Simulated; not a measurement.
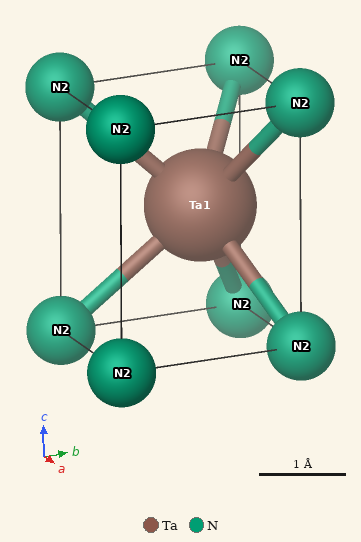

**Figure 1.** The input geometry (ball-and-stick view of the cell of the calculation, seen slightly off an axis; atoms are numbered from 1 in the order of the input). Near neighbours in the crystal (not all of them lie inside the picture): Ta has 6 N at 2.18 to 2.25 Å and 8 Ta at 2.88 to 2.96 Å; N has 6 Ta at 2.18 to 2.25 Å.

TaN: field-gradient calculation

System: TaN (P1, 2 atoms in the cell).
Method: DFT, PBE, PAW with the program's default frozen-core files, scalar-relativistic, no spin polarisation.

The structure derives from an entry of the Crystallography Open Database. It belongs to a series of runs on one base structure; here: equal xy, yz and zx shear strains of -2 %, PAW files. Figures and captions count atoms from 1; the log counts them from 0 in places.

## Input
```yaml
crystal:
  lattice:
    - [2.9379988584, -0.0293799886, -0.0293799886]
    - [-1.4944432457, 2.559071642, -0.0107538222]
    - [-0.02883, -0.02883, 2.883]
  atoms:
    - { symbol: Ta, position: [0.3333333333, 0.6666666667, 0.5] }
    - { symbol: "N", position: [0.0, 0.0, 0.0] }
kpoints:
  mp_grid: { grid: [12, 12, 10] }
scf:
  occupations: { method: fermi_dirac, width: 0.02 }
hamiltonian:
  xc: pbe
  pseudopotentials: { kind: paw }
output:
  forces: true
  stress: true
  eigenvalues: true
  efg: { contact_densities: true }
  write_density: true
  write_potential: true
  elf: true
  volumetric_format: npy
```

Launch command:
```bash
dft run input.yaml --threads 1 --pin off --max-ram 3072MiB --backend cpu --events-out ev --progress --plain --runs-dir out
```

## What the program printed
```
Ta: output.efg is read without spin–orbit coupling, which moves field gradients at and beside such atoms by some per cent and up to a factor of two; PAW files take it under magnetization.noncollinear and magnetization.spin_orbit
Engine: dft, x86_64-unknown-linux-gnu
Pseudopotentials: kind: paw
Pseudopotential: Ta, paw, valence charge 13, recommended cutoff 420 eV (normal), Ta.paw
Pseudopotential: N, paw, valence charge 5, recommended cutoff 420 eV (normal), N.paw
Functional definition: PBE
  parameter kappa = 0.804
  parameter beta = 0.06672455060314922
  exchange = pbe_x(kappa = kappa, mu = beta*pi^2/3)
  correlation = pbe_c(beta = beta)
Crystal: 2 atoms, lattice volume = 21.545 Å³
Basis set: ecut = 420 eV, 405 PW (Γ), exchange–correlation on 40×40×40 points (8 copies of the dense FFT grid, shifted against one another)
Bands: 13, of which v1, the nominal top of the filled ones, is band 9 counted from 1 (8 counted from 0)
Symmetry: 1 space group operations
Space group: P1 (ITA 1), of the structure as read, at distance tolerance 2.8e-5 Å
k-points: 724 of 1440 (time reversal used)
Non-local potential: Ta, projectors of the file, l = 0: 3, l = 1: 2, l = 2: 2, l = 3: 1
Non-local potential: N, projectors of the file, l = 0: 2, l = 1: 2, l = 2: 1
PAW form: soft (Blöchl's): semilocal exchange-correlation on the pseudo side does not see the compensation charge
PAW one-centre angular grid: Ta, 590 points (default); XC on 64 Gauss nodes
PAW one-centre angular grid: N, 110 points (default); XC on 64 Gauss nodes
Initial density: superposition of atomic densities (neutral atoms: chi_scale 0, normalization atom), corrected by the library's trained network
Initial wavefunctions: pseudopotential atomic-orbital guess
Functional: x = pbe(κ = 0.804, μ = 0.2195149727645171), c = pbe(β = 0.06672455060314922)
SCF iter   1: F=—  HF=-10318.503840 eV  |F-HF|=—  |Δ(HF+E_count)|=         —  Δρ=8.04e-3  dr2=6.19e-3  ethr=1.77e-3  ⟨swp⟩=6.2  Hψ=49131  notcnv=0
preconditioner: auto → none  [metal: Δε(μ)=0.022 eV  Ē_g=11.040 eV  σ=0.020 eV  W_gap=0.26  n_scr=8 (ndim 8)  ℏωp=25.3 eV  f_vac=0.000  D(μ)=0.08/eV (n_scr^D=0)  sad-step TF]
SCF iter   2: F=—  HF=-10318.505218 eV  |F-HF|=—  |Δ(HF+E_count)|=   1.38e-3  Δρ=4.95e-3  dr2=3.01e-3  ethr=3.44e-5  ⟨swp⟩=2.1  Hψ=19584  notcnv=0
SCF iter   3: F=—  HF=-10318.505515 eV  |F-HF|=—  |Δ(HF+E_count)|=   2.98e-4  Δρ=7.65e-4  dr2=4.70e-5  ethr=1.67e-5  ⟨swp⟩=2.6  Hψ=16671  notcnv=0
SCF iter   4: F=—  HF=-10318.505519 eV  |F-HF|=—  |Δ(HF+E_count)|=   4.06e-6  Δρ=1.18e-4  dr2=2.09e-6  ethr=2.61e-7  ⟨swp⟩=2.0  Hψ=15734  notcnv=0
iter 5 did not close the SCF: its close was put off for the readings that it lacked (scf_convergence_deferred on its scf_iter line)
SCF iter   5: F=-10318.505519 eV  HF=-10318.505519 eV  |F-HF|=3.06e-8  |Δ(HF+E_count)|=   4.28e-7  Δρ=1.99e-5  dr2=7.54e-8  ethr=1.16e-8  ⟨swp⟩=2.4  Hψ=13497  notcnv=0
SCF iter   6: F=-10318.505519 eV  HF=-10318.505519 eV  |F-HF|=6.00e-11  |Δ(HF+E_count)|=   1.24e-9  Δρ=3.95e-6  dr2=1.71e-9  ethr=4.19e-10  ⟨swp⟩=6.0  Hψ=53879  notcnv=0
SCF 1 converged in 6 iterations: F = -10318.505519 eV  dr2 = 1.71e-9
  greatest PAW one-centre occupation: 0.999 electrons in one spin orbital (limit 2), on the Ta atom at site 0 (counted from 0), in its partial waves of l = 0
SCF converged after 6 iterations
Free energy (F): -10318.505519 eV
Harris-Foulkes:  -10318.505519 eV  (|F-HF|=6.00e-11)
Internal energy: -10318.505411 eV  (E = F + TS)
E sigma→0 (E₀):  -10318.505465 eV
Entropy (-TS):   -0.000108 eV (-0.054 meV/atom)
Fermi energy:    20.317974 eV
--- Per-component energies (eV) ---
  E_band       = -51.868845
  E_kinetic    = 499.911741
  E_local      = -603.234332  (includes V_loc(G=0)·N_el)
  E_nonlocal   = 59.805938
  E_hartree    = 203.524182
  E_xc         = -280.146670
  E_vxc        = -282.631340  (∫ρ·V_xc dr)
  E_paw        = -8524.300884  (= ΣΔE_a)
  E_vpaw       = -132.768628  (= ΣTr[D̂ρ^β])
  E_aug_tail   = 0.000212  (compensation charges beyond the density's cutoff)
  E_ewald      = -1674.065599
  E_smearing   = -0.000108  (= −TS)
  E_closure    = 0.000000  (closes the sum)
  Σ components = -10318.505519   (vs F -10318.505519, Δ=0.00e0)
--- Forces (eV/Å), atoms counted from 1 ---
  atom   1  Ta    -0.05708083    -0.00246673    -0.02270454
  atom   2  N      0.05708340     0.00246634     0.02270613
  max |Σ_I F_I| component: 2.57e-6 eV/Å
--- Stress (GPa, compression-positive) ---
        4.522377       4.570841       5.067523
        4.570841       4.977613       5.058920
        5.067523       5.058920       5.875280
  P = ⅓ Tr σ = 5.1251 GPa (51.251 kbar)
--- PAW observables at the nuclei: V_zz in 10²¹ V/m², potentials from the cell's mean, atoms counted from 1 ---
  atom   1  Ta V_zz =    -8.897996   η = 0.9452   by run symmetry: allowed
            electrostatic potential = -14501.149797 V   contact ρ = 8154446.826792 e/Å³
  atom   2  N  V_zz =    -0.446718   η = 0.4303   by run symmetry: allowed
            electrostatic potential = -529.460351 V   contact ρ = 1414.073894 e/Å³
--- Band table (eV; the first three rows and the last of 724) ---
  k-point 0: bands = ["-48.1904", "-14.5392", "-14.2985", "-14.2549", "2.4863", "15.5456", "15.7829", "16.0709", "17.3137", "22.4061", "23.6261", "23.8559", "24.3353"]
  k-point 1: bands = ["-48.1856", "-14.6342", "-14.2908", "-14.2473", "2.6907", "15.3050", "15.6422", "15.8811", "17.9272", "22.6022", "22.6846", "22.9754", "24.9304"]
  k-point 2: bands = ["-48.1729", "-14.8758", "-14.2708", "-14.2275", "3.2508", "13.9681", "15.8686", "16.0784", "19.1506", "21.4172", "21.6600", "23.6801", "25.0407"]
  k-point 723: bands = ["-48.0694", "-15.2109", "-15.1331", "-14.3763", "4.4340", "12.9344", "14.0703", "14.6832", "19.7892", "24.4399", "25.5518", "26.2692", "27.3093"]
```

## File v_z.tsv
```
# z_ang	v_es[eV]	v_tot[eV]
# format = dft-planar-average/11
# xc	pbe
# density_cutoff_ev	1680
# datasets	Ta=:simpson_from_first_knot:soft	N=:simpson_from_first_knot:soft
# lattice	2.937998858	-0.029379989	-0.029379989
# lattice	-1.494443246	2.559071642	-0.010753822
# lattice	-0.028830000	-0.028830000	2.883000000
# sites	2
# site	73	-0.031377544	1.681839432	1.424537456
# site	7	0.000000000	0.000000000	0.000000000
0.000000	1.060300e1	-2.147997e0
0.144164	1.100331e1	-1.691874e0
0.288329	1.199690e1	-5.092727e-1
0.432493	1.284328e1	5.411710e-1
0.576658	1.273937e1	4.552359e-1
0.720822	1.120542e1	-1.409280e0
0.864986	8.321456e0	-5.004353e0
1.009151	4.941440e0	-9.263539e0
1.153315	1.809517e0	-1.317433e1
1.297480	-4.184698e-1	-1.591399e1
1.441644	-1.220415e0	-1.689440e1
1.585809	-4.188300e-1	-1.591394e1
1.729973	1.808911e0	-1.317401e1
1.874137	4.940828e0	-9.262882e0
2.018302	8.321142e0	-5.003293e0
2.162466	1.120562e1	-1.407891e0
2.306631	1.274011e1	4.566475e-1
2.450795	1.284434e1	5.422365e-1
2.594959	1.199793e1	-5.086108e-1
2.739124	1.100395e1	-1.691422e0
```

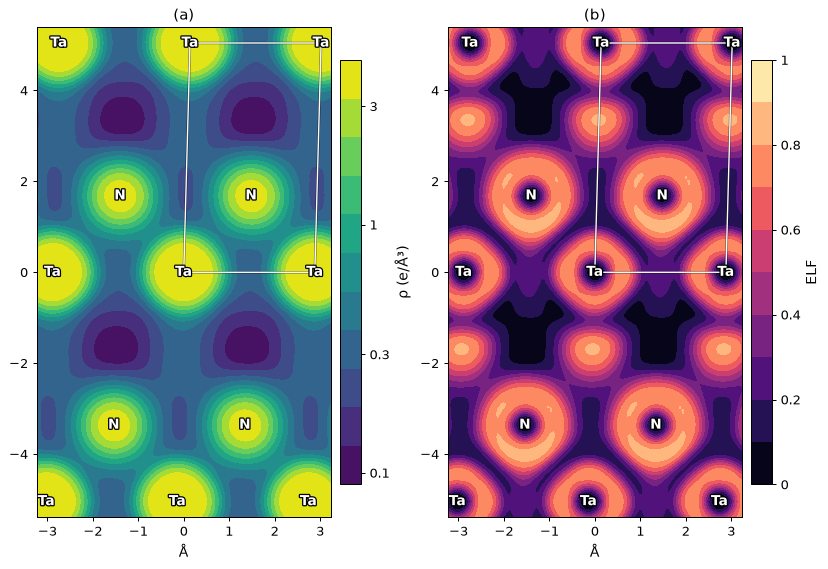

**Figure 2.** (a) valence pseudo-density; (b) ELF on the (011̄) plane of the conventional cell. Atoms in the plane: Ta and N. Ta–N (2.18 Å): ρ at the midpoint is about 0.59 e/Å³; the ELF is about 0.20 at the midpoint. Ta–Ta (2.88 Å): ρ is about 0.29 e/Å³ halfway; the ELF is about 0.25 at the midpoint. Ta–N (2.24 Å): the density is about 0.52 e/Å³ at the midpoint; the ELF is about 0.20 at the midpoint. Away from the nuclei the density in this plane falls to 0.09 e/Å³ at its lowest. The strong features right at Ta lie inside the PAW spheres (semicore, d or f shells) and say nothing about bonding. The fields are those of the smooth PAW valence density.

## Summary

- outcome: converged
- space group (tolerance 0.01 Å): P1 (1)
- electrons treated: 18
- free energy: −10318.5055 eV
- Fermi energy: 20.318 eV
- pressure: 5.13 GPa
- field gradient V_zz (10²¹ V/m²): Ta −8.90, N −0.45
- largest force (length of the vector): 0.061 eV/Å
- hardware: 1 thread of Intel Xeon (Granite Rapids), 64 GiB of memory available, shared host
- wall time: 13 s
- peak memory: 0.59 GiB

## Notes

Warnings of the run: the field gradients leave out spin–orbit coupling. Spin–orbit coupling is left out, which matters for Ta. The cell is under a pressure of 5.1 GPa at this level, so it is not at its equilibrium volume.
